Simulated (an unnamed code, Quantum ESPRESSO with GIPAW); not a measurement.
# KPF6: NMR parameters from first principles

Aim: the magnetic shielding tensor of every site in KPF6 and the field gradients at its nuclei.

Calculated with Quantum ESPRESSO with GIPAW 8.0dev (patched build); DFT, PBEsol, plane-wave PAW (pslibrary 1.0.0 recipes), scalar-relativistic, GIPAW; a patched development version of the program.

### Step 1. The starting structure

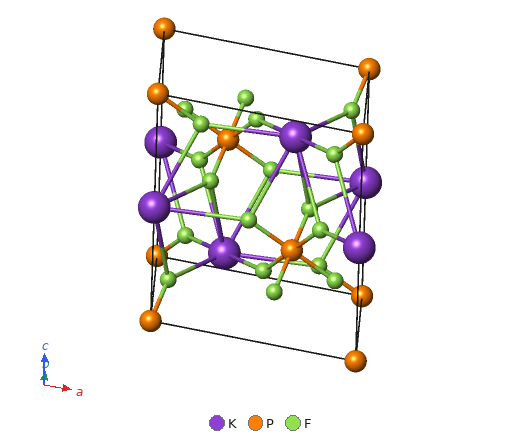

The starting structure, seen slightly off an axis (potassium purple, phosphorus orange, fluorine green). This picture shows the conventional cell, with its axes. Bonds to atoms that aren't drawn are left out. Some periodic images of atoms are drawn too.

As a file:

```cif
data_structure
_symmetry_space_group_name_H-M 'P 1'
_symmetry_Int_Tables_number 1
_cell_length_a 4.7232
_cell_length_b 4.7232
_cell_length_c 4.7232
_cell_angle_alpha 97.801
_cell_angle_beta 97.801
_cell_angle_gamma 97.801
_cell_volume 102.15
loop_
_atom_site_label
_atom_site_type_symbol
_atom_site_fract_x
_atom_site_fract_y
_atom_site_fract_z
_atom_site_occupancy
K1 K 0.50000 0.50000 0.50000 1
P2 P 0.00000 0.00000 0.00000 1
F3 F 0.92407 0.20982 0.27198 1
F4 F 0.72802 0.07593 0.79018 1
F5 F 0.79018 0.72802 0.07593 1
F6 F 0.07593 0.79018 0.72802 1
F7 F 0.20982 0.27198 0.92407 1
F8 F 0.27198 0.92407 0.20982 1
```

The cell is a computed entry of the Materials Project; it need not be the form that is stable at ambient conditions.

This structure had its atoms relaxed beforehand (DFT, PBEsol, plane-wave PAW, default files (PAW set soft_2), scalar-relativistic, the unnamed code), starting from the database entry, since shieldings follow bond lengths closely.

### Step 2. Ground state

GIPAW is a response on top of the ground state, so the wavefunctions come first. Their errors pass straight into the induced current, hence the tight threshold. No empty states are asked for: the response is solved without them. The mesh has a spacing of 0.46 Å⁻¹ at most. The PAW files were made with ld1.x from the pslibrary 1.0.0 recipes, with GIPAW reconstruction switched on (the recipe of F slightly mended, as the packaged one fails to give a sound file).

File scf.in:

```
&control
  calculation = 'scf'
  prefix = 'x'
  outdir = './tmp/'
  pseudo_dir = './'
/
&system
  ibrav = 0
  nat = 8
  ntyp = 3
  ecutwfc = 55
  ecutrho = 330
  nbnd = 28
/
&electrons
  conv_thr = 1.0d-10
  mixing_beta = 0.7
  electron_maxstep = 100
/
ATOMIC_SPECIES
  K 39.098 K.pbesol-spn-kjpaw_psl.1.0.0-gipaw.UPF
  P 30.974 P.pbesol-n-kjpaw_psl.1.0.0-gipaw.UPF
  F 18.998 F.pbesol-n-kjpaw_psl.1.0.0-gipaw.UPF
CELL_PARAMETERS angstrom
  3.55926063 2.05494008 2.32759476
  -3.55926063 2.05494008 2.32759476
  0.00000000 -4.10988016 2.32759476
ATOMIC_POSITIONS crystal
  K 0.50000000 0.50000000 0.50000000
  P -0.00000000 0.00000000 -0.00000000
  F 0.92406768 0.20981511 0.27197713
  F 0.72802287 0.07593232 0.79018489
  F 0.79018489 0.72802287 0.07593232
  F 0.07593232 0.79018489 0.72802287
  F 0.20981511 0.27197713 0.92406768
  F 0.27197713 0.92406768 0.20981511
K_POINTS automatic
  3 3 3 0 0 0
```

Run with:

```sh
mpirun -np 4 pw.x -nk 4 -in scf.in > scf.out
```

The log of the run:

```text
using ibrav=0 with symmetry is DISCOURAGED, use correct ibrav instead

     bravais-lattice index     =            0
     lattice parameter (alat)  =       8.9256  a.u.
     unit-cell volume          =     689.3094 (a.u.)^3
     number of atoms/cell      =            8
     number of atomic types    =            3
     number of electrons       =        56.00
     number of Kohn-Sham states=           28
     kinetic-energy cutoff     =      55.0000  Ry
     charge density cutoff     =     330.0000  Ry
     scf convergence threshold =      1.0E-10
     mixing beta               =       0.7000
     number of iterations used =            8  plain     mixing
     Exchange-correlation= SLA-PW-PSX-PSC
                           (   1   4  10   8   0   0   0)
[...]
K                 9.00    39.09800     K ( 1.00)
     P                 5.00    30.97400     P ( 1.00)
     F                 7.00    18.99800     F ( 1.00)

      6 Sym. Ops., with inversion, found
[...]
number of k points=     6
[...]
Dense  grid:    69763 G-vectors     FFT dimensions: (  54,  54,  54)

     Smooth grid:    37917 G-vectors     FFT dimensions: (  45,  45,  45)

     Check: negative core charge=   -0.000003

     Initial potential from superposition of free atoms

     starting charge      55.9813, renormalised to      56.0000
     Starting wfcs are   36 randomized atomic wfcs

     Self-consistent Calculation

     iteration #  1     ecut=    55.00 Ry     beta= 0.70
     Davidson diagonalization with overlap
     ethr =  1.00E-02,  avg # of iterations =  2.0

     total energy              =    -518.66750065 Ry
     estimated scf accuracy    <       0.77454385 Ry

     iteration #  2     ecut=    55.00 Ry     beta= 0.70
     Davidson diagonalization with overlap
     ethr =  1.38E-03,  avg # of iterations =  4.3

     total energy              =    -518.93160427 Ry
     estimated scf accuracy    <       0.57748579 Ry

     iteration #  3     ecut=    55.00 Ry     beta= 0.70
     Davidson diagonalization with overlap
     ethr =  1.03E-03,  avg # of iterations =  2.5

     total energy              =    -519.02302922 Ry
     estimated scf accuracy    <       0.01040534 Ry

[...]
total energy              =    -519.03264814 Ry
[...]
iteration # 11     ecut=    55.00 Ry     beta= 0.70
     Davidson diagonalization with overlap
     ethr =  5.26E-13,  avg # of iterations =  2.3

     total energy              =    -519.03264814 Ry
     estimated scf accuracy    <          3.7E-10 Ry

     iteration # 12     ecut=    55.00 Ry     beta= 0.70
     Davidson diagonalization with overlap
     ethr =  5.26E-13,  avg # of iterations =  3.8

     End of self-consistent calculation
     [one-electron energies left out]

!    total energy              =    -519.03264814 Ry
     total all-electron energy =     -3081.576732 Ry
     estimated scf accuracy    <          2.4E-12 Ry

     The total energy is the sum of the following terms:
     one-electron contribution =    -181.98227043 Ry
     hartree contribution      =     123.39675920 Ry
     xc contribution           =     -72.72233868 Ry
     ewald contribution        =    -228.74540381 Ry
     one-center paw contrib.   =    -158.97939442 Ry

     convergence has been achieved in  12 iterations
[...]
JOB DONE.
```

It converged in 12 cycles to an estimated accuracy of 2e-12 Ry, on 6 irreducible k-points.

### Step 3. Magnetic response

A uniform field breaks periodicity, so gipaw.x applies it as a wave of small q and takes the limit. It solves for the first-order states, builds the induced current and gets the field at each nucleus by Biot–Savart; the PAW spheres add what the smooth waves miss near the nuclei. pawproj makes the reconstruction use the PAW data sets' own projectors.

File nmr.in:

```
&inputgipaw
  job = 'nmr'
  prefix = 'x'
  tmp_dir = './tmp/'
  restart_mode = 'from_scratch'
  verbosity = 'low'
  q_gipaw = 0.01
  spline_ps = .true.
  conv_threshold = 1.0d-11
  use_nmr_macroscopic_shape = .false.
  pawproj(1) = .true.
  pawproj(2) = .true.
  pawproj(3) = .true.
/
```

Run with:

```sh
mpirun -np 4 gipaw.x -in nmr.in > nmr.out
```

The log of the run:

```text
[banner, memory and clock lines left out]
[a note of our patched build left out]

     Parallelizing q-star over 1 images

     IMPORTANT: XC functional enforced from input :
     Exchange-correlation= PBESOL
                           (   1   4  10   8   0   0   0)
     Any further DFT definition will be discarded
     Please, verify this is what you really want

     Check: negative core charge=   -0.000003
[...]
projs nearly linearly dependent: l=0  n1,n2= 1, 2  s=  0.99583929
[...]
WARNING: some symmetry operations do not permute x, y and z, so the susceptibility and the shape term are
     wrong: all shieldings move alike (in wurtzite BN nosym gave 13 and 6 ppm more at 3 and 6 points an axis).
     Run pw.x with nosym, and raise the mesh until the susceptibility stays

     alpha_pv=     50.5884 eV

     spline_ps is .false., expect some extrapolation errors

     q-space interpolation up to    66.00 Rydberg

     GIPAW job: nmr
     NMR macroscopic correction: no
[...]
Computing the magnetic susceptibility     isolve=0    ethr=  0.1000E-10
     Starting from scratch
     k-point #    1 of     6      pool #  1
[...]
End of magnetic susceptibility calculation

     f-sum rule (1st term):
           -48.8642          0.0000         -0.0000
            -0.0000        -48.8642          0.0000
             0.0000          0.0000        -48.8770

     f-sum rule (2nd term):
            -2.3675         -0.0000          0.0000
             0.0000         -2.3675          0.0000
             0.0000          0.0000         -2.3540

     f-sum rule (should be   -51.2133):
           -51.2317         -0.0000         -0.0000
             0.0000        -51.2317          0.0000
             0.0000          0.0000        -51.2310

[... susceptibilities left out ...]
     Contributions to the NMR chemical shifts: -------------------------------

     Macroscopic shape contribution in ppm:                    0.00
             0.0000          0.0000          0.0000
             0.0000          0.0000          0.0000
             0.0000          0.0000          0.0000

     Core contribution in ppm:

     Atom  1  K   pos: (  0.000000  0.000000  0.739197)  core sigma:        1192.38
     Atom  2  P   pos: ( -0.000000  0.000000  0.000000)  core sigma:         907.87
     Atom  3  F   pos: (  0.538237  0.256661  0.692805)  core sigma:         305.83
     Atom  4  F   pos: (  0.491394 -0.337796  0.785589)  core sigma:         305.83
     Atom  5  F   pos: (  0.046843  0.594457  0.785589)  core sigma:         305.83
     Atom  6  F   pos: ( -0.538237 -0.256661  0.785589)  core sigma:         305.83
     Atom  7  F   pos: ( -0.046843 -0.594457  0.692805)  core sigma:         305.83
     Atom  8  F   pos: ( -0.491394  0.337796  0.692805)  core sigma:         305.83

     Bare contribution in ppm:

     Atom  1  K   pos: (  0.000000  0.000000  0.739197)  bare sigma:         125.85
[...]
Atom  2  P   pos: ( -0.000000  0.000000  0.000000)  bare sigma:         -37.08
[...]
Atom  3  F   pos: (  0.538237  0.256661  0.692805)  bare sigma:          73.14
[...]
Atom  4  F   pos: (  0.491394 -0.337796  0.785589)  bare sigma:          73.14
[...]
Atom  5  F   pos: (  0.046843  0.594457  0.785589)  bare sigma:          73.14
[...]
Atom  6  F   pos: ( -0.538237 -0.256661  0.785589)  bare sigma:          73.14
[...]
Atom  7  F   pos: ( -0.046843 -0.594457  0.692805)  bare sigma:          73.14
[...]
Atom  8  F   pos: ( -0.491394  0.337796  0.692805)  bare sigma:          73.14
[...]
Diamagnetic contribution in ppm:

     Atom  1  K   pos: (  0.000000  0.000000  0.739197)  dia sigma:          -3.49
[...]
Atom  2  P   pos: ( -0.000000  0.000000  0.000000)  dia sigma:          -1.93
[...]
Atom  3  F   pos: (  0.538237  0.256661  0.692805)  dia sigma:          43.18
[...]
Atom  4  F   pos: (  0.491394 -0.337796  0.785589)  dia sigma:          43.18
[...]
Atom  5  F   pos: (  0.046843  0.594457  0.785589)  dia sigma:          43.18
[...]
Atom  6  F   pos: ( -0.538237 -0.256661  0.785589)  dia sigma:          43.18
[...]
Atom  7  F   pos: ( -0.046843 -0.594457  0.692805)  dia sigma:          43.18
[...]
Atom  8  F   pos: ( -0.491394  0.337796  0.692805)  dia sigma:          43.18
[...]
Paramagnetic contribution in ppm:

     Atom  1  K   pos: (  0.000000  0.000000  0.739197)  para sigma:        -183.78
[...]
Atom  2  P   pos: ( -0.000000  0.000000  0.000000)  para sigma:        -492.25
[...]
Atom  3  F   pos: (  0.538237  0.256661  0.692805)  para sigma:          90.96
[...]
Atom  4  F   pos: (  0.491394 -0.337796  0.785589)  para sigma:          90.96
[...]
Atom  5  F   pos: (  0.046843  0.594457  0.785589)  para sigma:          90.96
[...]
Atom  6  F   pos: ( -0.538237 -0.256661  0.785589)  para sigma:          90.96
[...]
Atom  7  F   pos: ( -0.046843 -0.594457  0.692805)  para sigma:          90.96
[...]
Atom  8  F   pos: ( -0.491394  0.337796  0.692805)  para sigma:          90.96
[...]
Paramagnetic US occ-occ contribution in ppm:

     Atom  1  K   pos: (  0.000000  0.000000  0.739197)  para_oo sigma:          -0.79
[...]
Atom  2  P   pos: ( -0.000000  0.000000  0.000000)  para_oo sigma:          -2.94
[...]
Atom  3  F   pos: (  0.538237  0.256661  0.692805)  para_oo sigma:          -3.63
[...]
Atom  4  F   pos: (  0.491394 -0.337796  0.785589)  para_oo sigma:          -3.63
[...]
Atom  5  F   pos: (  0.046843  0.594457  0.785589)  para_oo sigma:          -3.63
[...]
Atom  6  F   pos: ( -0.538237 -0.256661  0.785589)  para_oo sigma:          -3.63
[...]
Atom  7  F   pos: ( -0.046843 -0.594457  0.692805)  para_oo sigma:          -3.63
[...]
Atom  8  F   pos: ( -0.491394  0.337796  0.692805)  para_oo sigma:          -3.63
[...]
Paramagnetic US L_R Q_R contribution in ppm:

     Atom  1  K   pos: (  0.000000  0.000000  0.739197)  para_lq sigma:         104.50
[...]
Atom  2  P   pos: ( -0.000000  0.000000  0.000000)  para_lq sigma:          10.97
[...]
Atom  3  F   pos: (  0.538237  0.256661  0.692805)  para_lq sigma:        -312.45
[...]
Atom  4  F   pos: (  0.491394 -0.337796  0.785589)  para_lq sigma:        -312.45
[...]
Atom  5  F   pos: (  0.046843  0.594457  0.785589)  para_lq sigma:        -312.45
[...]
Atom  6  F   pos: ( -0.538237 -0.256661  0.785589)  para_lq sigma:        -312.45
[...]
Atom  7  F   pos: ( -0.046843 -0.594457  0.692805)  para_lq sigma:        -312.45
[...]
Atom  8  F   pos: ( -0.491394  0.337796  0.692805)  para_lq sigma:        -312.45
[...]
Total NMR chemical shifts in ppm: ---------------------------------------
     (adopting the Simpson convention for anisotropy and asymmetry)-----------

     Atom  1  K   pos: (  0.000000  0.000000  0.739197)  Total sigma:        1234.67
          1230.8806         -0.5602          0.0000
             0.5602       1230.8806          0.0000
             0.0000          0.0000       1242.2481

     K       1    anisotropy:     11.37    eta:    0.0000
[...]
Atom  2  P   pos: ( -0.000000  0.000000  0.000000)  Total sigma:         384.63
           384.5763          0.6157         -0.0000
            -0.6157        384.5763          0.0000
            -0.0000          0.0000        384.7322

     P       2    anisotropy:      0.16    eta:    0.0000
[...]
Atom  3  F   pos: (  0.538237  0.256661  0.692805)  Total sigma:         197.02
           209.9502         66.5136        -70.9034
            66.4171        183.7435        -59.6795
           -70.1289        -58.1998        197.3566

     F       3    anisotropy:    197.72    eta:    0.0319
[...]
Atom  4  F   pos: (  0.491394 -0.337796  0.785589)  Total sigma:         197.02
[... its tensor is left out ...]
     Atom  5  F   pos: (  0.046843  0.594457  0.785589)  Total sigma:         197.02
[... its tensor is left out ...]
     Atom  6  F   pos: ( -0.538237 -0.256661  0.785589)  Total sigma:         197.02
[... its tensor is left out ...]
     Atom  7  F   pos: ( -0.046843 -0.594457  0.692805)  Total sigma:         197.02
[... its tensor is left out ...]
     Atom  8  F   pos: ( -0.491394  0.337796  0.692805)  Total sigma:         197.02
[... its tensor is left out ...]
```

The f-sum rule is met to 0.018 of 51.2 (0.04 %). Converged shieldings require that this miss be small, but a small miss does not prove them. gipaw.x warns that with these symmetry operations the susceptibility and the shape term are unreliable; the other terms are not touched.

From the symmetric part of each tensor, with principal values σ11 ≤ σ22 ≤ σ33: σ_iso is their mean, the span is σ33 − σ11 and the skew 3(σ_iso − σ22)/span. (gipaw.x prints an anisotropy in another convention.)

```tsv
site	atom no.	atoms in cell	σ_iso (ppm)	span (ppm)	skew
K	1	1	1234.7	11.4	1.00
P	2	1	384.6	0.2	-
F	3	6	197.0	199.8	0.96
```

The macroscopic shape term is switched off. For a spherical sample the valence susceptibility of this run would add about 8 ppm to every site, a rough estimate, since the susceptibility converges slowly and lacks part of the PAW terms, above all in hexagonal and trigonal cells. Differences within the crystal don't depend on it, but shieldings of different compounds can't be compared to better than a few ppm without it.

An axis of order three or more runs through K and P, so two principal values coincide and the skew is ±1. In this run the largest span is that of F (site symmetry 1), with principal values 129.0, 133.2 and 328.8 ppm. On F the most shielded direction lies along its short bond to P: a field along the bond can't mix the bonding orbital with those across it, so the paramagnetic term is smallest there.

### Step 4. Field gradients

39K has a quadrupole moment, which couples to the field gradient and broadens the lines. The gradient is a property of the ground-state density and needs no response; it is taken from a second code that counts the whole PAW charge. C_Q = eQV_zz/h, with Q = 0.0603 barn for 39K.

This step: DFT, PBEsol, plane-wave PAW, default files (PAW set soft_2), scalar-relativistic, field gradients (unnamed code), on the same atoms.

File input.yaml:

```yaml
crystal:
  lattice:
    - [3.5592606287, 2.0549400821, 2.3275947582]
    - [-3.5592606287, 2.0549400821, 2.3275947582]
    - [0.0, -4.1098801642, 2.3275947582]
  atoms:
    - { symbol: K, position: [0.5, 0.5, 0.5] }
    - { symbol: P, position: [0.0, 0.0, 0.0] }
    - { symbol: F, position: [0.92406768, 0.2098151149, 0.2719771342] }
    - { symbol: F, position: [0.7280228658, 0.07593232, 0.7901848851] }
    - { symbol: F, position: [0.7901848851, 0.7280228658, 0.07593232] }
    - { symbol: F, position: [0.07593232, 0.7901848851, 0.7280228658] }
    - { symbol: F, position: [0.2098151149, 0.2719771342, 0.92406768] }
    - { symbol: F, position: [0.2719771342, 0.92406768, 0.2098151149] }
kpoints:
  mp_grid: { grid: [4, 4, 4] }
scf:
  occupations: { method: fixed }
hamiltonian:
  xc: pbesol
output:
  forces: false
  stress: false
  efg: { quadrupole_moments_barn: { K: 0.0603 } }
```

Run with:

```sh
dft run input.yaml --threads 4 --pin off --max-ram 8192MiB --backend cpu --events-out ev --progress --plain --runs-dir out
```

The log of the run:

```text
[... set-up, SCF cycles and energies left out ...]
--- PAW observables at the nuclei: V_zz in 10²¹ V/m², potentials from the cell's mean, atoms counted from 1 ---
  atom   1  K  V_zz =    +0.112915   η = 0.0000   by run symmetry: allowed   C_q = +0.1646 MHz
  atom   2  P  V_zz =    -0.043498   η = 0.0000   by run symmetry: allowed
  atom   3  F  V_zz =   +18.791850   η = 0.0906   by run symmetry: allowed
  atom   4  F  V_zz =   +18.791850   η = 0.0906   by run symmetry: allowed
  atom   5  F  V_zz =   +18.791850   η = 0.0906   by run symmetry: allowed
  atom   6  F  V_zz =   +18.791850   η = 0.0906   by run symmetry: allowed
  atom   7  F  V_zz =   +18.791850   η = 0.0906   by run symmetry: allowed
  atom   8  F  V_zz =   +18.791850   η = 0.0906   by run symmetry: allowed
[the lines on potentials at the nuclei are left out]
```

Wall time 0.81 s (4 threads); peak memory 0.49 GiB.

gipaw.x (job efg) gives them too; on PAW files it lacks the augmentation charge of neighbouring atoms. V_zz in 10²¹ V/m²:

```tsv
site	unnamed code	gipaw.x	η_Q, first	η_Q, second
K	0.113	0.227	0.00	0.00
P	-0.043	-0.143	0.00	0.00
F	18.792	19.099	0.09	0.07
```

Among gradients over 0.05 the ratio is farthest from one on P, by 228 %; the first column is used below.

Among nuclei of half-integer spin the second-order effect is largest for 39K on K (spin 3/2, C_Q 0.16 MHz): at 9.4 T it moves the centre of gravity of the MAS line by -1.9 ppm from δ_iso, and by a quarter of that at twice the field, by δ_Q = −(3/40)(C_Q/ν0)²(1 + η²/3)[I(I+1) − 3/4]/[I²(2I−1)²] × 10⁶ ppm with ν0 = 18.7 MHz.

### Step 5. From shieldings to shifts

Covalently bonded atoms count as neighbours within 1.18 times the sum of their radii. Otherwise a cation's neighbours lie within 1.2 times its shortest bond (1.3 for large cations, each anion's radius taken off where they differ), and an anion's are the cations that count it.

```tsv
site	atom no.	atoms in cell	surroundings	bonds (Å)	σ_iso (ppm)	C_Q (MHz)	η_Q
K	1	1	KF12	2.82 to 2.87	1234.7	0.16	0.00
P	2	1	PF6	1.624	384.6	-	-
F	3	6	bound to PK2	1.62 to 2.87	197.0	-	-
```

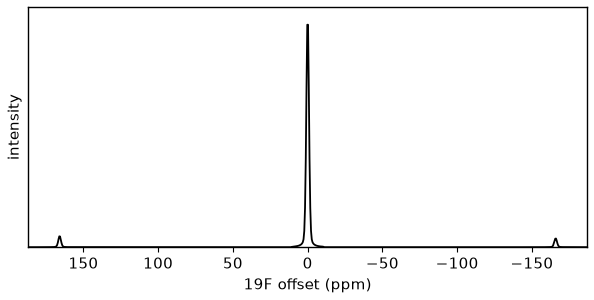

Simulated spectrum: 19F MAS at 62.5 kHz, 9.4 T (376.7 MHz), lines broadened by 2 ppm; the axis counts ppm from the isotropic position of F, as −Δσ; rigid lattice, with dipolar and J couplings left out. Lines over 1.5 % of the strongest (ppm: area): 165.9: 0.05, 0.0: 1.00, -165.9: 0.04. Spinning sidebands lie 165.9 ppm apart.

### Step 6. Outcome

- 31P shielding without shape term: 384.6 ppm
- 19F shielding without shape term: 197.0 ppm
- 39K shielding without shape term: 1234.7 ppm
- 39K size of C_Q: 0.16 MHz

What this shows: 31P has one site (PF6), with isotropic shielding 384.6 ppm (shape term left out). A shift needs a reference, δ = σ_ref − σ, fixed on measured compounds; for 31P of this kind at this level too few were at hand, or they scattered too widely about a line, so none is given. No sound run at another cutoff or mesh is at hand, so convergence rests on the f-sum rule and on experience with these files. Groups such as PF6 often reorient fast at room temperature, which averages anisotropies and couplings that this rigid-lattice calculation keeps whole. This build of gipaw.x prints that it is not audited and that its numbers are no references by themselves. It also reports spline_ps as false although the input sets it; why was not traced.

[Banner, clock, file and message-heading lines were taken out of the pw.x and gipaw.x logs.]

[Logs are printed without paths, hosts, clocks, repeated set-up lines and the standing remarks that a program may print on its own settings, such as how far it seeks lower states.]

[Hosts, paths, dates, database ids (printed as entryN), source tags and the programs' standing remarks are cut or masked in the printed files.]

[Where no reference line passes its bar on scatter, no shift is given, so a measured shift of this compound may stand uncompared.]
